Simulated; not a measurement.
**LiF (Fm-3m): Cs_Li, q = +1**

Wanted: the geometry of Cs_Li at charge +1 in LiF (Fm-3m), and the states that it brings. We take a cell of 54 host atoms with 1 Li taken out and 1 Cs put in.

Program: an electronic-structure code. Level of theory: plane-wave PAW DFT, PBEsol; relaxation and single points of a defect supercell at fixed charge in a uniform background. Results are calculated unless marked as measured.

### 1. The starting structure

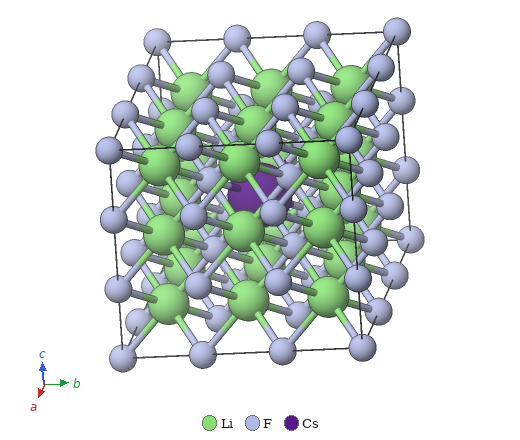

Start, viewed slightly off an axis; lithium green, fluorine light blue, caesium purple. Bonds to atoms that aren't drawn are left out. Some periodic images of atoms are drawn too.

The cell holds 54 atoms: 26 Li, 27 F and 1 Cs. Its edges and angles: a = 8.499 Å, b = 8.499 Å, c = 8.499 Å, α = 60.0°, β = 60.0°, γ = 60.0°. It derives from LiF (space group Fm-3m). Nearest the centre at fractional (0.667, 0.667, 0.333): Cs51 at 0.00 Å, F28 at 2.00 Å, F34 at 2.00 Å, F32 at 2.00 Å, F44 at 2.00 Å, F46 at 2.00 Å, F50 at 2.00 Å, Li13 at 2.83 Å. The cell carries charge +1.

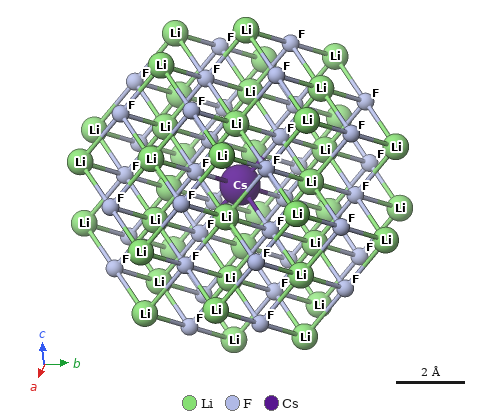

The atoms within 5 Å of the centre.

Screening for the image-charge correction: ε∞ = 2.09, ε0 = 9.46, from a response run on this crystal (DFPT, PBEsol) at that run's own cell.

The cell's shortest repeat is 8.5 Å.

The total moment is held at 1 μB.

### 2. Relaxation, PBEsol

Each atom starts 0.05 Å or so off its site in a random direction: a symmetric start keeps its symmetry, and would miss off-centre moves and Jahn–Teller distortions. Forces are taken at one point at (¼, ¼, ¼). The cell holds 1 electron fewer than the neutral one, with a uniform background that keeps it neutral on the whole. The electron count is odd, so at least one spin is unpaired; this run locks the moment at 1 μB.

qp1_M1.relax/input.yaml

```yaml
crystal:
  lattice:
    - [0.0, 6.00988155, 6.00988155]
    - [6.00988155, 0.0, 6.00988155]
    - [6.00988155, 6.00988155, 0.0]
  atoms:
    - { symbol: Li, position: [0.0, 0.0, 0.0] }
    - { symbol: F, position: [0.16666667, 0.16666667, 0.16666667] }
    - { symbol: Li, position: [0.0, 0.0, 0.33333333] }
    - { symbol: F, position: [0.16666667, 0.16666667, 0.5] }
    - { symbol: Li, position: [0.0, 0.0, 0.66666667] }
    - { symbol: F, position: [0.16666667, 0.16666667, 0.83333333] }
    - { symbol: Li, position: [0.0, 0.33333333, 0.0] }
    - { symbol: F, position: [0.16666667, 0.5, 0.16666667] }
    - { symbol: Li, position: [0.0, 0.33333333, 0.33333333] }
    - { symbol: F, position: [0.16666667, 0.5, 0.5] }
    - { symbol: Li, position: [0.0, 0.33333333, 0.66666667] }
    - { symbol: F, position: [0.16666667, 0.5, 0.83333333] }
    - { symbol: Li, position: [0.0, 0.66666667, 0.0] }
    - { symbol: F, position: [0.16666667, 0.83333333, 0.16666667] }
    - { symbol: Li, position: [0.0, 0.66666667, 0.33333333] }
    - { symbol: F, position: [0.16666667, 0.83333333, 0.5] }
    - { symbol: Li, position: [0.0, 0.66666667, 0.66666667] }
    - { symbol: F, position: [0.16666667, 0.83333333, 0.83333333] }
    - { symbol: Li, position: [0.33333333, 0.0, 0.0] }
    - { symbol: F, position: [0.5, 0.16666667, 0.16666667] }
    - { symbol: Li, position: [0.33333333, 0.0, 0.33333333] }
    - { symbol: F, position: [0.5, 0.16666667, 0.5] }
    - { symbol: Li, position: [0.33333333, 0.0, 0.66666667] }
    - { symbol: F, position: [0.5, 0.16666667, 0.83333333] }
    - { symbol: Li, position: [0.33333333, 0.33333333, 0.0] }
    - { symbol: F, position: [0.5, 0.5, 0.16666667] }
    - { symbol: Li, position: [0.33333333, 0.33333333, 0.33333333] }
    - { symbol: F, position: [0.5, 0.5, 0.5] }
    - { symbol: Li, position: [0.33333333, 0.33333333, 0.66666667] }
    - { symbol: F, position: [0.5, 0.5, 0.83333333] }
    - { symbol: Li, position: [0.33333333, 0.66666667, 0.0] }
    - { symbol: F, position: [0.5, 0.83333333, 0.16666667] }
    - { symbol: Li, position: [0.33333333, 0.66666667, 0.33333333] }
    - { symbol: F, position: [0.5, 0.83333333, 0.5] }
    - { symbol: Li, position: [0.33333333, 0.66666667, 0.66666667] }
    - { symbol: F, position: [0.5, 0.83333333, 0.83333333] }
    - { symbol: Li, position: [0.66666667, 0.0, 0.0] }
    - { symbol: F, position: [0.83333333, 0.16666667, 0.16666667] }
    - { symbol: Li, position: [0.66666667, 0.0, 0.33333333] }
    - { symbol: F, position: [0.83333333, 0.16666667, 0.5] }
    - { symbol: Li, position: [0.66666667, 0.0, 0.66666667] }
    - { symbol: F, position: [0.83333333, 0.16666667, 0.83333333] }
    - { symbol: Li, position: [0.66666667, 0.33333333, 0.0] }
    - { symbol: F, position: [0.83333333, 0.5, 0.16666667] }
    - { symbol: Li, position: [0.66666667, 0.33333333, 0.33333333] }
    - { symbol: F, position: [0.83333333, 0.5, 0.5] }
    - { symbol: Li, position: [0.66666667, 0.33333333, 0.66666667] }
    - { symbol: F, position: [0.83333333, 0.5, 0.83333333] }
    - { symbol: Li, position: [0.66666667, 0.66666667, 0.0] }
    - { symbol: F, position: [0.83333333, 0.83333333, 0.16666667] }
    - { symbol: Cs, position: [0.66666667, 0.66666667, 0.33333333] }
    - { symbol: F, position: [0.83333333, 0.83333333, 0.5] }
    - { symbol: Li, position: [0.66666667, 0.66666667, 0.66666667] }
    - { symbol: F, position: [0.83333333, 0.83333333, 0.83333333] }
  host:
    repeats: [3, 3, 3]
    atoms:
      - { symbol: Li, position: [0.0, 0.0, 0.0] }
      - { symbol: F, position: [0.5, 0.5, 0.5] }
total_charge: 1
basis:
  ecutwfc: 420
  xc_grid: 2
hamiltonian:
  xc: pbesol
  pseudopotentials: { kind: paw, paw: { folder: soft_1 }, xc_functional: pbe }
kpoints:
  mp_grid: { grid: [1, 1, 1], shift: [0.25, 0.25, 0.25] }
magnetization:
  spin_polarized: true
  initial_magnetization: 1
  spin_locking: { lock_magnetization: hard }
scf:
  occupations: { method: fixed }
  max_iter: 80
output:
  forces: true
  charged_corrections:
    epsilon: 2.09
    static_epsilon: 9.46
    defect_position: [0.666667, 0.666667, 0.333333]
relax:
  f_tol: 0.02
  max_steps: 80
  random_displacement: { amplitude: 0.05, seed: 9969 }
checkpoint:
  write: "../qp1_M1.relax.run"
  compress: false
  write_wavefunctions: true
  write_every: 100000
```

Command:

```
$ dft run input.yaml --threads 4 --pin off --max-ram 7536MiB --backend cpu --events-out ev --progress --plain --runs-dir out
```

Numbers of over 12 decimals in the logs are rounded to 6 here.

The program printed:

```text
[... repeated set-up lines and file paths are left out, and long positions are rounded to six places ...]
Engine: dft, aarch64-unknown-linux-gnu
Pseudopotentials: kind: paw
Pseudopotential: Li, paw, valence charge 3, recommended cutoff 420 eV (normal), soft_1/Li.paw
Pseudopotential: F, paw, valence charge 7, recommended cutoff 420 eV (normal), soft_1/F.paw
Pseudopotential: Cs, paw, valence charge 9, recommended cutoff 420 eV (normal), soft_1/Cs.paw
Functional definition: PBEsol
  exchange = pbesol_x
  correlation = pbesol_c
Crystal: 54 atoms, lattice volume = 434.138 Å³
Basis set: ecut = 420 eV, 8441 PW (Γ), exchange–correlation on 120×120×120 points (8 copies of the dense FFT grid, shifted against one another)
Bands: 192, of which v1, the nominal top of the filled ones, is band 138 counted from 1 (137 counted from 0)
Symmetry: 1 space group operations
k-points: 1
Non-local potential: Li, projectors of the file, l = 0: 3, l = 1: 2, l = 2: 1
Non-local potential: F, projectors of the file, l = 0: 2, l = 1: 2, l = 2: 1
Non-local potential: Cs, projectors of the file, l = 0: 3, l = 1: 2, l = 2: 2, l = 3: 2
PAW form: soft (Blöchl's): semilocal exchange-correlation on the pseudo side does not see the compensation charge
PAW frozen core: F, regenerated for the run's functional, and the local potential with it (the file was generated under x = pbe(κ = 0.804, μ = 0.219515), c = pbe(β = 0.066725))
PAW frozen core: Cs, regenerated for the run's functional, and the local potential with it (the file was generated under x = pbe(κ = 0.804, μ = 0.219515), c = pbe(β = 0.066725))
PAW one-centre angular grid: Li, 110 points (default); XC on 64 Gauss nodes
PAW one-centre angular grid: F, 110 points (default); XC on 64 Gauss nodes
PAW one-centre angular grid: Cs, 194 points (default); XC on 64 Gauss nodes
Initial density: superposition of atomic densities (chi_scale 0.1, normalization cell, long waves kept (reshape's long-wave potential 0.10 eV rms))
Starting moments: Σ|m| = 1 μB on 54 of 54 sites
Initial wavefunctions: pseudopotential atomic-orbital guess
Functional: x = pbesol(κ = 0.804, μ = 0.123457), c = pbesol(β = 0.046)
SCF iter   1: F=—  HF=-32546.534059 eV  |F-HF|=—  |Δ(HF+E_count)|=         —  Δρ=3.56e-2 (↑3.40e-2 ↓3.56e-2)  dr2=1.58e1  dr2_m=2.48e-1  M=1.000 μB ∫|m|=1.030 μB  β_m=0.30  ethr=3.10e-3  ⟨swp⟩=5.0  Hψ=1276  notcnv=0  defer=100
preconditioner: auto → Resta (q_TF=auto, 2.528 Å⁻¹)  ε∞=2.9  [insulator: Δε(μ)=0.025 eV  Ē_g=19.471 eV  n_scr=112 (ndim 8)  ℏωp=26.6 eV  f_vac=0.000  ε∞_Penn≈2.9]
spin=Collinear: Resta preconditioning applied to the charge; magnetization (m = ρ↑ − ρ↓) channel mixes plain (no charge-response kernel on spin).
SCF iter   2: F=—  HF=-32545.799344 eV  |F-HF|=—  |Δ(HF+E_count)|=   7.35e-1  Δρ=2.81e-2 (↑2.29e-2 ↓2.81e-2)  dr2=7.31e0  dr2_m=3.31e-1  M=1.000 μB ∫|m|=1.058 μB  β_m=0.50  ethr=3.10e-3  ⟨swp⟩=2.5  Hψ=490  notcnv=0  defer=101
SCF iter   3: F=—  HF=-32546.972352 eV  |F-HF|=—  |Δ(HF+E_count)|=    1.17e0  Δρ=2.70e-2 (↑1.28e-2 ↓2.70e-2)  dr2=4.07e0  dr2_m=4.01e-1  M=1.000 μB ∫|m|=1.053 μB  β_m=0.47  ethr=2.66e-3  ⟨swp⟩=2.5  Hψ=608  notcnv=0  defer=104
SCF iter   4: F=—  HF=-32546.632452 eV  |F-HF|=—  |Δ(HF+E_count)|=   3.40e-1  Δρ=1.94e-2 (↑4.30e-3 ↓1.94e-2)  dr2=1.41e0  dr2_m=3.22e-1  M=1.000 μB ∫|m|=1.058 μB  β_m=0.50  ethr=1.48e-3  ⟨swp⟩=2.0  Hψ=578  notcnv=0  defer=99
SCF iter   5: F=—  HF=-32546.626770 eV  |F-HF|=—  |Δ(HF+E_count)|=   5.68e-3  Δρ=1.75e-2 (↑3.41e-3 ↓1.75e-2)  dr2=1.11e0  dr2_m=2.70e-1  M=1.000 μB ∫|m|=1.056 μB  β_m=0.44  ethr=5.13e-4  ⟨swp⟩=2.0  Hψ=592  notcnv=0  defer=105
SCF iter   6: F=—  HF=-32546.540736 eV  |F-HF|=—  |Δ(HF+E_count)|=   8.60e-2  Δρ=1.24e-2 (↑1.74e-3 ↓1.24e-2)  dr2=5.44e-1  dr2_m=1.30e-1  M=1.000 μB ∫|m|=1.052 μB  β_m=0.43  ethr=4.03e-4  ⟨swp⟩=2.0  Hψ=374  notcnv=0  defer=105
SCF iter   7: F=—  HF=-32546.540318 eV  |F-HF|=—  |Δ(HF+E_count)|=   4.17e-4  Δρ=1.22e-2 (↑8.76e-4 ↓1.22e-2)  dr2=4.48e-1  dr2_m=1.53e-1  M=1.000 μB ∫|m|=1.055 μB  β_m=0.40  ethr=1.98e-4  ⟨swp⟩=2.0  Hψ=404  notcnv=0  defer=104
SCF iter   8: F=—  HF=-32546.537157 eV  |F-HF|=—  |Δ(HF+E_count)|=   3.16e-3  Δρ=1.11e-2 (↑5.20e-4 ↓1.11e-2)  dr2=3.78e-1  dr2_m=1.25e-1  M=1.000 μB ∫|m|=1.055 μB  β_m=0.70  ethr=1.63e-4  ⟨swp⟩=1.0  Hψ=288  notcnv=0  defer=96
SCF iter   9: F=—  HF=-32546.523563 eV  |F-HF|=—  |Δ(HF+E_count)|=   1.36e-2  Δρ=6.99e-3 (↑2.86e-4 ↓6.99e-3)  dr2=1.49e-1  dr2_m=4.78e-2  M=1.000 μB ∫|m|=1.044 μB  β_m=0.52  ethr=1.37e-4  ⟨swp⟩=2.0  Hψ=373  notcnv=0  defer=99
SCF iter  10: F=—  HF=-32546.524744 eV  |F-HF|=—  |Δ(HF+E_count)|=   1.18e-3  Δρ=9.37e-3 (↑2.58e-4 ↓9.37e-3)  dr2=2.64e-1  dr2_m=8.67e-2  M=1.000 μB ∫|m|=1.044 μB  β_m=0.43  ethr=5.42e-5  ⟨swp⟩=1.0  Hψ=288  notcnv=0  defer=99
SCF iter  11: F=—  HF=-32546.522590 eV  |F-HF|=—  |Δ(HF+E_count)|=   2.15e-3  Δρ=4.80e-3 (↑1.55e-4 ↓4.80e-3)  dr2=6.75e-2  dr2_m=2.32e-2  M=1.000 μB ∫|m|=1.045 μB  β_m=0.37  ethr=5.42e-5  ⟨swp⟩=1.0  Hψ=288  notcnv=0  defer=98
SCF iter  12: F=—  HF=-32546.521862 eV  |F-HF|=—  |Δ(HF+E_count)|=   7.28e-4  Δρ=1.60e-3 (↑8.73e-5 ↓1.60e-3)  dr2=7.52e-3  dr2_m=2.63e-3  M=1.000 μB ∫|m|=1.038 μB  β_m=0.52  ethr=2.45e-5  ⟨swp⟩=1.0  Hψ=288  notcnv=0  defer=97
SCF iter  13: F=—  HF=-32546.522436 eV  |F-HF|=—  |Δ(HF+E_count)|=   5.74e-4  Δρ=9.42e-4 (↑4.48e-5 ↓9.42e-4)  dr2=2.61e-3  dr2_m=8.95e-4  M=1.000 μB ∫|m|=1.037 μB  β_m=0.45  ethr=2.73e-6  ⟨swp⟩=1.0  Hψ=333  notcnv=0  defer=98
SCF iter  14: F=—  HF=-32546.522633 eV  |F-HF|=—  |Δ(HF+E_count)|=   1.97e-4  Δρ=3.42e-3 (↑1.47e-5 ↓3.42e-3)  dr2=3.54e-2  dr2_m=1.16e-2  M=1.000 μB ∫|m|=1.039 μB  β_m=0.33  ethr=9.49e-7  ⟨swp⟩=1.5  Hψ=372  notcnv=0  defer=99  recentre
SCF iter  15: F=—  HF=-32546.522423 eV  |F-HF|=—  |Δ(HF+E_count)|=   2.10e-4  Δρ=5.08e-4 (↑1.71e-5 ↓5.08e-4)  dr2=7.71e-4  dr2_m=2.59e-4  M=1.000 μB ∫|m|=1.037 μB  β_m=0.66  ethr=9.49e-7  ⟨swp⟩=1.0  Hψ=288  notcnv=0  defer=99
SCF iter  16: F=—  HF=-32546.522427 eV  |F-HF|=—  |Δ(HF+E_count)|=   3.77e-6  Δρ=6.77e-4 (↑8.71e-6 ↓6.77e-4)  dr2=1.39e-3  dr2_m=4.56e-4  M=1.000 μB ∫|m|=1.037 μB  β_m=0.76  ethr=2.80e-7  ⟨swp⟩=1.0  Hψ=288  notcnv=0  defer=99
SCF iter  17: F=—  HF=-32546.522420 eV  |F-HF|=—  |Δ(HF+E_count)|=   7.14e-6  Δρ=1.15e-4 (↑3.17e-6 ↓1.15e-4)  dr2=3.84e-5  dr2_m=1.31e-5  M=1.000 μB ∫|m|=1.037 μB  β_m=0.73  ethr=2.80e-7  ⟨swp⟩=1.0  Hψ=288  notcnv=0  defer=99
SCF iter  18: F=—  HF=-32546.522419 eV  |F-HF|=—  |Δ(HF+E_count)|=   1.90e-7  Δρ=7.35e-5 (↑1.45e-6 ↓7.35e-5)  dr2=1.64e-5  dr2_m=5.36e-6  M=1.000 μB ∫|m|=1.037 μB  β_m=0.57  ethr=1.40e-8  ⟨swp⟩=1.0  Hψ=288  notcnv=0  defer=99
[...]
relax step   8: F+E_penalty+E_count = -32556.53430200 eV  Δ(F+E_penalty+E_count) = -4.003e-2 eV  max|allowed force component| = 3.303e-1 eV/Å  Δτ_max = 0.2000 Å  (8 SCF iters, dr2 threshold 1.89e-5 eV, accepted)
relax step   9: F+E_penalty+E_count = -32556.50175184 eV  Δ(F+E_penalty+E_count) = +3.255e-2 eV  max|allowed force component| = 8.284e-1 eV/Å  Δτ_max = 0.1709 Å  (7 SCF iters, dr2 threshold 1.00e-4 eV, rejected (line search))
relax step  10: F+E_penalty+E_count = -32556.57864190 eV  Δ(F+E_penalty+E_count) = -4.434e-2 eV  max|allowed force component| = 8.459e-2 eV/Å  Δτ_max = 0.0831 Å  (9 SCF iters, accepted)
relax step  11: F+E_penalty+E_count = -32556.58352869 eV  Δ(F+E_penalty+E_count) = -4.887e-3 eV  max|allowed force component| = 2.517e-2 eV/Å  Δτ_max = 0.0508 Å  (8 SCF iters, dr2 threshold 4.69e-7 eV, accepted)
SCF iter   1: F=—  HF=-32556.580978 eV  |F-HF|=—  |Δ(HF+E_count)|=         —  Δρ=1.24e-3 (↑8.92e-4 ↓1.24e-3)  dr2=1.97e-3  dr2_m=2.98e-3  M=1.000 μB ∫|m|=1.101 μB  β_m=0.30  ethr=9.24e-6  ⟨swp⟩=5.5  Hψ=747  notcnv=0  defer=105
SCF iter   2: F=—  HF=-32556.582217 eV  |F-HF|=—  |Δ(HF+E_count)|=   1.24e-3  Δρ=8.83e-4 (↑6.43e-4 ↓8.83e-4)  dr2=1.01e-3  dr2_m=1.54e-3  M=1.000 μB ∫|m|=1.101 μB  β_m=0.65  ethr=7.15e-7  ⟨swp⟩=1.5  Hψ=401  notcnv=0  defer=104
SCF iter   3: F=—  HF=-32556.583608 eV  |F-HF|=—  |Δ(HF+E_count)|=   1.39e-3  Δρ=2.30e-4 (↑1.01e-4 ↓2.30e-4)  dr2=3.13e-4  dr2_m=2.68e-5  M=1.000 μB ∫|m|=1.101 μB  β_m=0.51  ethr=3.68e-7  ⟨swp⟩=2.0  Hψ=560  notcnv=0  defer=101
SCF iter   4: F=—  HF=-32556.583549 eV  |F-HF|=—  |Δ(HF+E_count)|=   5.90e-5  Δρ=3.48e-5 (↑2.51e-5 ↓3.48e-5)  dr2=9.21e-6  dr2_m=5.58e-7  M=1.000 μB ∫|m|=1.101 μB  β_m=0.59  ethr=1.14e-7  ⟨swp⟩=2.0  Hψ=508  notcnv=0  defer=100
SCF iter   5: F=—  HF=-32556.584135 eV  |F-HF|=—  |Δ(HF+E_count)|=   5.87e-4  Δρ=1.40e-5 (↑1.20e-5 ↓1.40e-5)  dr2=1.81e-6  dr2_m=7.06e-8  M=1.000 μB ∫|m|=1.101 μB  β_m=0.69  ethr=3.35e-9  ⟨swp⟩=2.0  Hψ=506  notcnv=0  defer=100
SCF iter   6: F=—  HF=-32556.584136 eV  |F-HF|=—  |Δ(HF+E_count)|=   9.45e-7  Δρ=4.60e-6 (↑2.93e-6 ↓4.60e-6)  dr2=1.57e-7  dr2_m=1.03e-8  M=1.000 μB ∫|m|=1.101 μB  β_m=0.70  ethr=6.58e-10  ⟨swp⟩=2.0  Hψ=557  notcnv=0  defer=100
iter 7 did not close the SCF: its close was put off for a magnetic moment that had not settled (scf_convergence_deferred on its scf_iter line)
SCF iter   7: F=-32556.584136 eV  HF=-32556.584136 eV  |F-HF|=6.04e-8  |Δ(HF+E_count)|=   4.21e-8  Δρ=3.72e-6 (↑1.78e-6 ↓3.72e-6)  dr2=8.33e-8  dr2_m=6.58e-9  M=1.000 μB ∫|m|=1.101 μB  β_m=0.60  ethr=3.64e-11  ⟨swp⟩=3.5  Hψ=891  notcnv=0
SCF iter   8: F=-32556.584136 eV  HF=-32556.584136 eV  |F-HF|=1.99e-9  |Δ(HF+E_count)|=   8.91e-9  Δρ=7.16e-7 (↑6.27e-7 ↓7.16e-7)  dr2=3.85e-9  dr2_m=3.67e-10  M=1.000 μB ∫|m|=1.101 μB  ethr=3.03e-11  ⟨swp⟩=1.5  Hψ=896  notcnv=0
SCF 12 converged in 8 iterations: F = -32556.584136 eV  dr2 = 3.85e-9
relax step  12: F+E_penalty+E_count = -32556.58413624 eV  Δ(F+E_penalty+E_count) = -6.075e-4 eV  max|allowed force component| = 1.269e-2 eV/Å  Δτ_max = 0.0259 Å  (8 SCF iters, accepted)
NSCF: frozen V_eff on 1 k-points
the band table was solved once a step of the walk had ended and its energy, with any forces and stress, was formed, with the checks that follow a solve (1831 applications of the Hamiltonian). They found nothing against the state; [...]
SCF converged after 8 iterations
Stability checked in part: among states of this total moment the steps that led to this state did not find it unstable. No probe was made; neither looks for a lower state of another moment (fixed_total_moment; see scf.lower_state_search)
Magnetization: 1.0000 μB (138.0000 up, 137.0000 down)
Absolute magnetization: 1.1002 μB (∫|ρ↑−ρ↓|, with the PAW one-centre terms)
Spin contamination: 0.0015 ħ² per cell (⟨S²⟩ above its minimum at these occupations)
Per-site moments (μB) at R_I (Å): [(-1.0233447524898531e-5, 0.726733), (0.252229, 0.825695), (-0.000419974, 0.827927), [... 51 left out ...]
Free energy (F): -32556.584136 eV
Harris-Foulkes:  -32556.584136 eV  (|F-HF|=1.99e-9)
Internal energy: -32556.584136 eV  (E = F + TS)
E sigma→0 (E₀):  -32556.584136 eV
Fermi energy:    3.014840 (↑ 3.014840, ↓ 2.626959) eV
--- Per-component energies (eV) ---
  E_band       = -2895.279273
  E_kinetic    = 5965.746622
  E_local      = -17362.234104  (includes V_loc(G=0)·N_el)
  E_nonlocal   = 1886.932129
  E_hartree    = 6070.298444
  E_xc         = -2487.016975
  E_vxc        = -3120.688291  (∫ρ·V_xc dr)
  E_paw        = -10919.884267  (= ΣΔE_a)
  E_vpaw       = -2405.659141  (= ΣTr[D̂ρ^β])
  E_aug_tail   = 0.026042  (compensation charges beyond the density's cutoff)
  E_ewald      = -15711.742142
  E_core_change = 1.290116  (= ΣΔE_core)
  E_smearing   = -0.000000  (= −TS)
  E_closure    = 0.000000  (closes the sum)
  E_deformation_potential = 16.841954  (in the stress; not in F)
  Σ components = -32556.584136   (vs F -32556.584136, Δ=0.00e0)
--- Forces (eV/Å), atoms counted from 1 ---
  atom   1  Li     0.00003795    -0.00051233    -0.00005305
  atom   2  F      0.00085151     0.00017038    -0.00134628
  [... 25 atoms left out ...]
  atom  28  F      0.00070302    -0.00000307    -0.00813689
  [... 3 atoms left out ...]
  atom  32  F      0.00150521    -0.01268606     0.00188632
  [... 1 atom left out ...]
  atom  34  F      0.00994417     0.00119143    -0.00086412
  atom  35  Li     0.00109868     0.00180688    -0.00045882
  [... 8 atoms left out ...]
  atom  44  F      0.00109045     0.00362142    -0.00407708
  [... 1 atom left out ...]
  atom  46  F     -0.00160684     0.00434006     0.00171568
  atom  47  Li     0.00152727     0.00246675    -0.00149162
  [... 2 atoms left out ...]
  atom  50  F      0.00203504    -0.00020910     0.00256965
  atom  51  Cs    -0.00063260     0.00786703    -0.00072637
  [... 1 atom left out ...]
  atom  53  Li    -0.00011745     0.00073579    -0.00126112
  [... 1 atom left out ...]
  max |Σ_I F_I| component: 1.68e-5 eV/Å
--- Charged-cell corrections in eV (Makov–Payne, q = +1.000 e, ε = 9.460) ---
  F (periodic)     = -32556.584136  (uncorrected; the corrections below are reported, never added to it)
  E_corr1          = +0.290309  (monopole, q²α_M/2εL)
  F Makov-Payne    = -32556.293827  (F + E_corr1; no measured alignment; for a localised charge, not one spread in a band: unchecked)
  no potential alignment in this run, which stands beside a crystal: run the host's input off dft write-host-input, and read the two finished runs by dft place-levels (neither reads a slab, a wire or a sheet, whose cell leaves a vacuum)
--- Band table (eV) ---
  k-point 0 ↑: bands = ["-38.7855", "-38.5366", "-38.5320", "-38.5295", [... 184 left out ...] "19.0701", "19.1620", "19.2218", "19.3806"]
  k-point 0 ↓: bands = ["-38.7857", "-38.5370", "-38.5324", "-38.5298", [... 184 left out ...] "19.0764", "19.1862", "19.2385", "19.4095"]
--- Relaxed structure (12 steps of the walk, 11 accepted, 0 SCFs on fresh bases) ---
  F+E_penalty+E_count = -32556.58413624 eV   max|allowed force component| = 1.269e-2 eV/Å
  atoms:
    - { symbol: Li, position: [0.007826, 0.008008, -0.008917] }
    - { symbol: F, position: [0.166784, 0.166809, 0.163118] }
    [... 25 atoms left out ...]
    - { symbol: F, position: [0.471623, 0.471948, 0.540666] }
    [... 3 atoms left out ...]
    - { symbol: F, position: [0.414672, 0.917835, 0.168993] }
    [... 1 atom left out ...]
    - { symbol: F, position: [0.488708, 0.844139, 0.509933] }
    - { symbol: Li, position: [0.330299, 0.661059, 0.672629] }
    [... 8 atoms left out ...]
    - { symbol: F, position: [0.919900, 0.416554, 0.166962] }
    [... 1 atom left out ...]
    - { symbol: F, position: [0.843824, 0.489199, 0.510123] }
    - { symbol: Li, position: [0.660492, 0.330864, 0.672795] }
    [... 2 atoms left out ...]
    - { symbol: F, position: [0.861201, 0.862279, 0.152491] }
    - { symbol: Cs, position: [0.666992, 0.666934, 0.260525] }
    [... 1 atom left out ...]
    - { symbol: Li, position: [0.666229, 0.666817, 0.653990] }
    [... 1 atom left out ...]
```

It took 99 s on 4 threads of Arm Neoverse V2, shared host; peak memory 1.2 GiB.

(Continued in part 2 of 2.)

[Logs are printed without paths, hosts, clocks, repeated set-up lines and the standing remarks that a program may print on its own settings, such as how far it seeks lower states.]

[Hosts, paths, dates, database ids (printed as entryN), source tags and the programs' standing remarks are cut or masked in the printed files.]

[A defect's name tells the site on which it was built; relaxed atoms can leave that site.]

[For some hosts the program warned that the k-mesh of the response run may be too coarse for force constants and the static dielectric constant; such warnings are not shown here.]
